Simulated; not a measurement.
**CH₃ (doublet): correlated methods under varied settings at a displaced geometry (v2)**

What do other methods and options give for CH₃ (doublet) at this geometry, and how long do they take?

Program: an electronic-structure code, Gaussian basis. Level of theory: the settings change from run to run. These are calculated values, not measurements.

15 further runs of the same task are left out: 5 that didn't finish, 10 set aside as unsound or not needed. Runs told in other sessions of the task aren't counted.

## Step 1: The geometry

The geometry is a PBE0/def2-TZVP stationary point (not a proven minimum) with its atoms shifted at random (size 0.100 Å).

4 atoms, charge 0, spin multiplicity 2.

Atoms are counted from 1 here; the program's logs count them from 0.

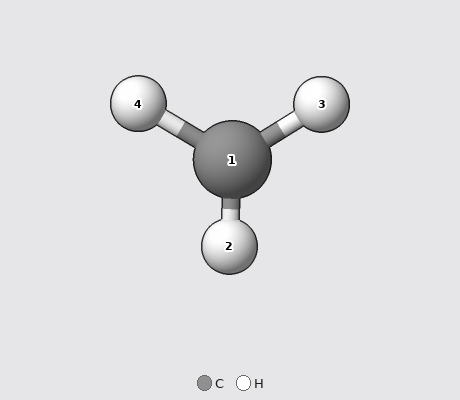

The geometry (carbon grey, hydrogen white); atoms are numbered from 1 in the order of the file.

Geometry (Å):

```xyz
4
charge 0, multiplicity 2
C     0.01732    0.00637   -0.00246
H     0.93237    0.02877    0.00882
H    -0.62305    0.91055   -0.00178
H    -0.51565   -1.01521    0.02223
```

## Step 2: CASSCF(1,5)/def2-mTZVP

The input, in.yaml:

```yaml
crystal:
  periodic: [false, false, false]
  atoms:
    - {symbol: C, position_ang: [0.017315, 0.006369, -0.002456]}
    - {symbol: H, position_ang: [0.932372, 0.028768, 0.008817]}
    - {symbol: H, position_ang: [-0.623052, 0.910550, -0.001777]}
    - {symbol: H, position_ang: [-0.515648, -1.015207, 0.022227]}
basis:
  gaussian: {orbitals: def2-mTZVP, point_charges: [{charge: -1.00, position_ang: [5.524, -0.693, 0.529]}]}
magnetization: {spin_polarized: false, initial_magnetization: 1}
correlation: {active_space: {window: {electrons: 1, orbitals: 5}, states: [{multiplicity: 2, weights: [1, 1, 1, 1]}]}}
```

Command:

```
> dft run in.yaml --threads 1 --pin off --events-out ev --progress --plain --max-ram 2393MiB
```

What it wrote:

```text
Functional definition: HF
  name "HF"
  cite "Fock, Z. Phys. 61, 126 (1930) doi:10.1007/BF01340294"
  parent pbe
  exchange = exact_x
  correlation = 0
478 factors; integrals over basis functions are off by at most 2.2e-7 eV
mean field evaluation 1: about -1075.2513 eV, gradient 1.6e1 eV
mean field evaluation 2: about -1075.2516 eV, gradient 1.6e1 eV
mean field evaluation 4: about -1075.9091 eV, gradient 1.4e0 eV
mean field evaluation 8: about -1075.9152 eV, gradient 1.2e-4 eV
mean field -1075.91523082 eV, -39.5391554509 hartree, gradient 1.8e-6 eV, S^2 0.750000; 0 other end points of the search recorded, 0 dependent functions left out
reference -1075.91523082 eV, -39.5391554509 hartree; 5, 4 occupied and 23, 24 virtual orbitals, 478 factors
state -1075.53664377 eV, -39.5252426335 hartree
state -1069.20367408 eV, -39.2925102902 hartree
state -1067.95353977 eV, -39.2465687017 hartree
state -1066.08716374 eV, -39.1779806476 hartree
Total energy: -1069.69525534 eV, -39.3105755682 hartree
```

It took 0.54 s on 1 thread of Arm Neoverse V1, shared host.

From the report: 5 determinants; active occupations (of the averaged states) 0.25, 0.25, 0.25, 0.25, 0.00.

## Step 3: BCCD/6-31G

The input, in.yaml:

```yaml
crystal:
  periodic: [false, false, false]
  atoms:
    - {symbol: C, position_ang: [0.017315, 0.006369, -0.002456]}
    - {symbol: H, position_ang: [0.932372, 0.028768, 0.008817]}
    - {symbol: H, position_ang: [-0.623052, 0.910550, -0.001777]}
    - {symbol: H, position_ang: [-0.515648, -1.015207, 0.022227]}
basis:
  gaussian: {orbitals: 6-31G, fitting: {mean_field: def2-universal-jkfit}}
magnetization: {spin_polarized: false, initial_magnetization: 1}
hamiltonian: {xc: {name: B3LYP}}
correlation: {method: bccd, electrons: valence, diis_vectors: 2}
accuracy: high
```

The command is unchanged.

What it wrote, shortened:

```text
Functional definition: B3LYP
  name "B3LYP"
  cite "Stephens, Devlin, Chabalowski & Frisch, J. Phys. Chem. 98, 11623 (1994) doi:10.1021/j100096a001"
  cite "Becke, Phys. Rev. A 38, 3098 (1988) doi:10.1103/PhysRevA.38.3098"
  cite "Lee, Yang & Parr, Phys. Rev. B 37, 785 (1988) doi:10.1103/PhysRevB.37.785"
  cite "Vosko, Wilk & Nusair, Can. J. Phys. 58, 1200 (1980) doi:10.1139/p80-159"
[...]
129 factors; integrals over basis functions are off by at most 6.0e-2 eV
[...]
mean field -1083.02455411 eV, -39.8004182630 hartree, gradient 1.6e-8 eV, S^2 0.750000; 0 other end points of the search recorded, 0 dependent functions left out
1 core orbitals not correlated: weight in the atoms' cores, before any rotation towards them, 1.000 or more for the frozen orbitals, at most 0.000 for the correlated occupied ones
reference -1075.19260656 eV, -39.5125994995 hartree; 4, 3 occupied and 10, 11 virtual orbitals, 129 factors
second order -2.05285895 eV of doubles, -0.07082434 eV of singles
cycle   1  -2.47163247 eV  change   -3.5e-1 eV  update   4.0e-2
[...]
cycle  25  -2.61765540 eV  change  -3.9e-10 eV  update  2.0e-10
Total energy: -1077.81026196 eV, -39.6087965610 hartree
```

Run time: 0.91 s. Hardware: 1 thread of Arm Neoverse V1, shared host.

From the report: correlation -2.6177 eV; largest double amplitude 0.04.

## Step 4: NEVPT4(SD)(3,5)/6-31G

The input, in.yaml:

```yaml
crystal:
  periodic: [false, false, false]
  atoms:
    - {symbol: C, position_ang: [0.017315, 0.006369, -0.002456]}
    - {symbol: H, position_ang: [0.932372, 0.028768, 0.008817]}
    - {symbol: H, position_ang: [-0.623052, 0.910550, -0.001777]}
    - {symbol: H, position_ang: [-0.515648, -1.015207, 0.022227]}
basis:
  gaussian: {orbitals: 6-31G}
magnetization: {spin_polarized: false, initial_magnetization: 1}
hamiltonian: {pseudopotentials: {relativity: none}}
correlation: {method: fic_nevpt4_sd, electrons: valence, active_space: {window: {electrons: 3, orbitals: 5}}}
```

Same command.

What it wrote:

```text
Functional definition: HF
  name "HF"
  cite "Fock, Z. Phys. 61, 126 (1930) doi:10.1007/BF01340294"
  parent pbe
  exchange = exact_x
  correlation = 0
223 factors; integrals over basis functions are off by at most 2.9e-4 eV
mean field evaluation 1: about -1074.8295 eV, gradient 1.2e1 eV
mean field evaluation 2: about -1074.8266 eV, gradient 1.2e1 eV
mean field evaluation 4: about -1075.2311 eV, gradient 9.2e-1 eV
mean field evaluation 8: about -1075.2336 eV, gradient 9.1e-7 eV
mean field -1075.23356566 eV, -39.5141047185 hartree, gradient 2.1e-6 eV, S^2 0.750000; 0 other end points of the search recorded, 0 dependent functions left out
reference -1075.23356566 eV, -39.5141047185 hartree; 5, 4 occupied and 10, 11 virtual orbitals, 223 factors
state -1075.98424383 eV, -39.5416916326 hartree
state -1075.98424383 eV, -39.5416916326 hartree; corrected -1077.81846187 eV, -39.6090979023 hartree
Total energy: -1077.81846187 eV, -39.6090979023 hartree
```

Run time: 0.33 s. Hardware: 1 thread of Arm Neoverse V1, shared host.

From the report: 50 determinants; active occupations 1.97, 1.00, 0.02, 0.00, 0.00.

## Step 5: NEVPT2(3,7)/6-31G

in.yaml: that of step 4 with these lines changed.

```diff
@@ -10,3 +10,3 @@
 magnetization: {spin_polarized: false, initial_magnetization: 1}
-hamiltonian: {pseudopotentials: {relativity: none}}
-correlation: {method: fic_nevpt4_sd, electrons: valence, active_space: {window: {electrons: 3, orbitals: 5}}}
+correlation: {method: sc_nevpt2, electrons: outside_noble_gas, active_space: {window: {electrons: 3, orbitals: 7}}}
+output: {forces: true}
```

Same command.

What it wrote, shortened:

```text
Functional definition: HF
  name "HF"
  cite "Fock, Z. Phys. 61, 126 (1930) doi:10.1007/BF01340294"
  parent pbe
[...]
223 factors; integrals over basis functions are off by at most 2.9e-4 eV
[...]
mean field -1075.23356566 eV, -39.5141047185 hartree, gradient 2.1e-6 eV, S^2 0.750000; 0 other end points of the search recorded, 0 dependent functions left out
reference -1075.23356566 eV, -39.5141047185 hartree; 5, 4 occupied and 10, 11 virtual orbitals, 223 factors
state -1076.03331943 eV, -39.5434951275 hartree
state -1076.03331943 eV, -39.5434951275 hartree; corrected -1077.49766666 eV, -39.5973088957 hartree
[...]
Total energy: -1077.49766666 eV, -39.5973088957 hartree
Atom 0 at     0.017315     0.006369    -0.002456 Å, force   -11.869130    -1.386880    -0.053673 eV/Å
Atom 1 at     0.932372     0.028768     0.008817 Å, force    10.270563     0.539798     0.113122 eV/Å
Atom 2 at    -0.623052     0.910550    -0.001777 Å, force     0.795993    -0.813739    -0.008692 eV/Å
Atom 3 at    -0.515648    -1.015207     0.022227 Å, force     0.802574     1.660821    -0.050757 eV/Å
Dipole moment:     0.009872     0.007310     0.005788 e Å
```

Wall time 0.48 s (1 thread of Arm Neoverse V1, shared host).

From the report: 147 determinants; active occupations 1.97, 1.00, 0.03, 0.00, 0.00, 0.00, 0.00.

## Step 6: CCSDT on ROHF/6-31G

in.yaml: that of step 5 with these lines changed.

```diff
@@ -10,3 +10,2 @@
 magnetization: {spin_polarized: false, initial_magnetization: 1}
-correlation: {method: sc_nevpt2, electrons: outside_noble_gas, active_space: {window: {electrons: 3, orbitals: 7}}}
-output: {forces: true}
+correlation: {method: ccsdt, electrons: outside_noble_gas}
```

Launched as before.

What it wrote, shortened:

```text
Functional definition: HF
  name "HF"
  cite "Fock, Z. Phys. 61, 126 (1930) doi:10.1007/BF01340294"
  parent pbe
[...]
336 factors; integrals over basis functions are off by at most 2.0e-7 eV
[...]
mean field -1075.23354266 eV, -39.5141038734 hartree, gradient 2.1e-6 eV, S^2 0.750000; 1 other end points of the search recorded, 0 dependent functions left out
[...]
1 core orbitals not correlated: weight in the atoms' cores, before any rotation towards them, 1.000 or more for the frozen orbitals, at most 0.000 for the correlated occupied ones
reference -1075.23354266 eV, -39.5141038734 hartree; 4, 3 occupied and 10, 11 virtual orbitals, 336 factors
second order -2.04159433 eV of doubles, -0.04079121 eV of singles
cycle   1  -2.43388541 eV  change   -3.5e-1 eV  update   4.1e-2
[...]
cycle  12  -2.62531802 eV  change    4.6e-8 eV  update   3.7e-7
Total energy: -1077.85886068 eV, -39.6105825311 hartree
```

Run time: 0.39 s. Hardware: 1 thread of Arm Neoverse V1, shared host.

From the report: correlation -2.6253 eV; T1 0.015; largest double amplitude 0.05.

## Step 7: NEVPT4(SD)(3,3)/def2-mTZVP

in.yaml: that of step 6 with these lines changed.

```diff
@@ -8,4 +8,4 @@
 basis:
-  gaussian: {orbitals: 6-31G}
+  gaussian: {orbitals: def2-mTZVP}
 magnetization: {spin_polarized: false, initial_magnetization: 1}
-correlation: {method: ccsdt, electrons: outside_noble_gas}
+correlation: {method: fic_nevpt4_sd, electrons: outside_noble_gas, active_space: {window: {electrons: 3, orbitals: 3}, states: [{multiplicity: 2, weights: [1, 1]}]}}
```

Same command.

What it wrote, shortened:

```text
Functional definition: HF
  name "HF"
  cite "Fock, Z. Phys. 61, 126 (1930) doi:10.1007/BF01340294"
  parent pbe
[...]
478 factors; integrals over basis functions are off by at most 2.2e-7 eV
[...]
mean field -1075.87649752 eV, -39.5377320285 hartree, gradient 1.7e-6 eV, S^2 0.750000; 0 other end points of the search recorded, 0 dependent functions left out
reference -1075.87649752 eV, -39.5377320285 hartree; 5, 4 occupied and 23, 24 virtual orbitals, 478 factors
state -1076.20170125 eV, -39.5496830451 hartree
state -1068.83006500 eV, -39.2787804095 hartree
state -1076.20170125 eV, -39.5496830451 hartree; corrected -1079.68924982 eV, -39.6778480913 hartree
state -1068.83006500 eV, -39.2787804095 hartree; corrected -1072.75338970 eV, -39.4229599330 hartree
state -1075.82258298 eV, -39.5357507057 hartree
state -1069.12655339 eV, -39.2896761569 hartree
state -1075.82258298 eV, -39.5357507057 hartree; corrected -1079.67542694 eV, -39.6773401099 hartree
state -1069.12655339 eV, -39.2896761569 hartree; corrected -1072.83281833 eV, -39.4258788815 hartree
state -1075.82258298 eV, -39.5357507057 hartree; corrected -1079.67542694 eV, -39.6773401099 hartree
state -1069.12655339 eV, -39.2896761569 hartree; corrected -1072.83281833 eV, -39.4258788815 hartree
WARN: the results are in doubt because another end's mean lies 0.041 eV lower, and its corrected mean 0.033 eV higher
Total energy: -1076.25412264 eV, -39.5516094957 hartree
In doubt: another end's mean lies 0.041 eV lower, and its corrected mean 0.033 eV higher
```

Wall time 0.57 s (1 thread of Arm Neoverse V1, shared host).

From the report: 9 determinants; active occupations (of the averaged states) 1.99, 0.51, 0.50. Mind the lines of doubt at the end of the log.

## Step 8: MRCISD+Q(relaxed)(5,7)/6-31G

The input, in.yaml:

```yaml
crystal:
  periodic: [false, false, false]
  atoms:
    - {symbol: C, position_ang: [0.017315, 0.006369, -0.002456]}
    - {symbol: H, position_ang: [0.932372, 0.028768, 0.008817]}
    - {symbol: H, position_ang: [-0.623052, 0.910550, -0.001777]}
    - {symbol: H, position_ang: [-0.515648, -1.015207, 0.022227]}
basis:
  gaussian: {orbitals: 6-31G}
magnetization: {spin_polarized: false, initial_magnetization: 1}
correlation: {method: fic_mrcisd_q_relaxed, electrons: all, active_space: {window: {electrons: 5, orbitals: 7}}}
```

Launched as before.

What it wrote, shortened:

```text
Functional definition: HF
  name "HF"
  cite "Fock, Z. Phys. 61, 126 (1930) doi:10.1007/BF01340294"
  parent pbe
[...]
223 factors; integrals over basis functions are off by at most 2.9e-4 eV
[...]
mean field -1075.23356566 eV, -39.5141047185 hartree, gradient 2.1e-6 eV, S^2 0.750000; 0 other end points of the search recorded, 0 dependent functions left out
reference -1075.23356566 eV, -39.5141047185 hartree; 5, 4 occupied and 10, 11 virtual orbitals, 223 factors
state -1076.69631496 eV, -39.5678597638 hartree
contracted CI cycle   1: correlation -0.00000000 eV, -0.0000000000 hartree, residual 9.54e0 eV
contracted CI cycle   2: correlation -1.13539845 eV, -0.0417251234 hartree, residual 1.77e0 eV
contracted CI cycle   3: correlation -1.17295874 eV, -0.0431054387 hartree, residual 5.36e-1 eV
contracted CI cycle   4: correlation -1.17712940 eV, -0.0432587076 hartree, residual 2.06e-1 eV
contracted CI cycle   5: correlation -1.17770872 eV, -0.0432799973 hartree, residual 6.43e-2 eV
contracted CI cycle   6: correlation -1.17776966 eV, -0.0432822368 hartree, residual 2.30e-2 eV
contracted CI cycle   7: correlation -1.17777747 eV, -0.0432825238 hartree, residual 7.71e-3 eV
contracted CI cycle   8: correlation -1.17777840 eV, -0.0432825577 hartree, residual 2.80e-3 eV
contracted CI cycle   9: correlation -1.17777850 eV, -0.0432825617 hartree, residual 8.81e-4 eV
state -1076.69631496 eV, -39.5678597638 hartree; corrected -1077.89706120 eV, -39.6119863741 hartree
Total energy: -1077.89706120 eV, -39.6119863741 hartree
```

It took 4 s on 1 thread of Arm Neoverse V1, shared host.

From the report: 735 determinants; active occupations 1.97, 1.97, 1.00, 0.03, 0.02, 0.01, 0.00.

## Step 9: CISDTQ/6-31G

in.yaml: that of step 8 with these lines changed.

```diff
@@ -10,2 +10,3 @@
 magnetization: {spin_polarized: false, initial_magnetization: 1}
-correlation: {method: fic_mrcisd_q_relaxed, electrons: all, active_space: {window: {electrons: 5, orbitals: 7}}}
+correlation: {active_space: {ras: {orbitals: [3, 1, 10], electrons: 7, max_holes: 4, max_particles: 4}, fixed_orbitals: true}}
+accuracy: high
```

Launched as before.

What it wrote:

```text
Functional definition: HF
  name "HF"
  cite "Fock, Z. Phys. 61, 126 (1930) doi:10.1007/BF01340294"
  parent pbe
  exchange = exact_x
  correlation = 0
346 factors; integrals over basis functions are off by at most 2.8e-9 eV
mean field evaluation 1: about -1074.8295 eV, gradient 1.2e1 eV
mean field evaluation 2: about -1074.8266 eV, gradient 1.2e1 eV
mean field evaluation 4: about -1075.2311 eV, gradient 9.2e-1 eV
mean field evaluation 8: about -1075.2335 eV, gradient 4.4e-8 eV
mean field -1075.23354268 eV, -39.5141038739 hartree, gradient 1.7e-8 eV, S^2 0.750000; 0 other end points of the search recorded, 0 dependent functions left out
reference -1075.23354268 eV, -39.5141038739 hartree; 5, 4 occupied and 10, 11 virtual orbitals, 346 factors
state -1077.85918050 eV, -39.6105942842 hartree
Total energy: -1077.85918050 eV, -39.6105942842 hartree
```

It took 0.69 s on 1 thread of Arm Neoverse V1, shared host.

From the report: 102,689 determinants.

## Step 10: CCSDT(Q)/6-31G

The input, in.yaml:

```yaml
crystal:
  periodic: [false, false, false]
  atoms:
    - {symbol: C, position_ang: [0.017315, 0.006369, -0.002456]}
    - {symbol: H, position_ang: [0.932372, 0.028768, 0.008817]}
    - {symbol: H, position_ang: [-0.623052, 0.910550, -0.001777]}
    - {symbol: H, position_ang: [-0.515648, -1.015207, 0.022227]}
basis:
  gaussian: {orbitals: 6-31G}
magnetization: {spin_polarized: true, initial_magnetization: 1}
hamiltonian: {xc: {name: PBE}}
correlation: {method: ccsdt_q, electrons: outside_noble_gas}
scf: {lower_state_search: light}
output: {forces: true}
```

Same command.

What it wrote, shortened:

```text
Functional definition: PBE
  name "PBE"
  cite "Perdew, Burke & Ernzerhof, Phys. Rev. Lett. 77, 3865 (1996) doi:10.1103/PhysRevLett.77.3865"
  parent pbe
[...]
336 factors; integrals over basis functions are off by at most 2.0e-7 eV
[...]
mean field -1081.14457507 eV, -39.7313303077 hartree, gradient 1.7e-6 eV, S^2 0.753112; 0 other end points of the search recorded, 0 dependent functions left out
1 core orbitals not correlated: weight in the atoms' cores, before any rotation towards them, 1.000 or more for the frozen orbitals, at most 0.000 for the correlated occupied ones
reference -1075.25137042 eV, -39.5147590314 hartree; 4, 3 occupied and 10, 11 virtual orbitals, 336 factors
second order -2.04496355 eV of doubles, -0.03908661 eV of singles
cycle   1  -2.40661824 eV  change   -3.3e-1 eV  update   3.9e-2
[...]
cycle  12  -2.58690085 eV  change   -1.7e-8 eV  update   4.1e-7
perturbative correction -0.00218736 eV, -0.0000803840 hartree
[...]
Total energy: -1077.84045863 eV, -39.6099062681 hartree
Atom 0 at     0.017315     0.006369    -0.002456 Å, force   -11.817179    -1.600757    -0.053939 eV/Å
Atom 1 at     0.932372     0.028768     0.008817 Å, force    10.590049     0.468241     0.114761 eV/Å
Atom 2 at    -0.623052     0.910550    -0.001777 Å, force     0.462859    -0.466236    -0.010532 eV/Å
Atom 3 at    -0.515648    -1.015207     0.022227 Å, force     0.764272     1.598752    -0.050291 eV/Å
Dipole moment:     0.010964     0.004480     0.005640 e Å
```

It took 7 s on 1 thread of Arm Neoverse V1, shared host.

From the report: ⟨S²⟩ of the determinant 0.753 (pure doublet: 0.75); correlation -2.5891 eV; T1 0.008; largest double amplitude 0.05. The orbitals are Kohn-Sham ones, so correlation energy and T1 don't compare with those on Hartree-Fock orbitals.

## Step 11: The runs in one table

Where basis and cores are those of an earlier FCI/6-31G run (-1077.8611 eV), and the records show the same count of frozen orbitals and kind of state, the miss against it is given; a blank cell means that this couldn't be shown. † marks a result that the program doubts.

```tsv
level	correlated	functions	energy (eV)	from FCI (meV)	time
CASSCF(1,5)/def2-mTZVP (mean of several states, beside a point charge)		28	-1069.6953		0.54 s
BCCD/6-31G (on B3LYP orbitals)	valence	15	-1077.8103	50.9	0.91 s
NEVPT4(SD)(3,5)/6-31G	valence	15	-1077.8185		0.33 s
NEVPT2(3,7)/6-31G	outside noble gas	15	-1077.4977	363.5	0.48 s
CCSDT on ROHF/6-31G	outside noble gas	15	-1077.8589	2.3	0.39 s
NEVPT4(SD)(3,3)/def2-mTZVP (mean of several states) †	outside noble gas	28	-1076.2541		0.57 s
MRCISD+Q(relaxed)(5,7)/6-31G	all	15	-1077.8971		4 s
CISDTQ/6-31G	outside noble gas	15	-1077.8592	2.0	0.69 s
CCSDT(Q)/6-31G (on PBE orbitals)	outside noble gas	15	-1077.8405	20.7	7 s
```

## Step 12: Summary of results

| quantity | value |
| --- | --- |
| runs | 9 |
| quickest | NEVPT4(SD)(3,5)/6-31G, 0.33 s |
| slowest | CCSDT(Q)/6-31G (on PBE orbitals), 7 s |

In words: Total energies in different bases, with other cores or another treatment of relativity can't be set against each other. CCSDT(Q)/6-31G (on PBE orbitals) took 21 times as long as NEVPT4(SD)(3,5)/6-31G; the jobs differ in more than the method. Among the correlated runs with a miss given, it spans +2 to +363 meV. Cores frozen from Kohn-Sham orbitals shift the total energy.
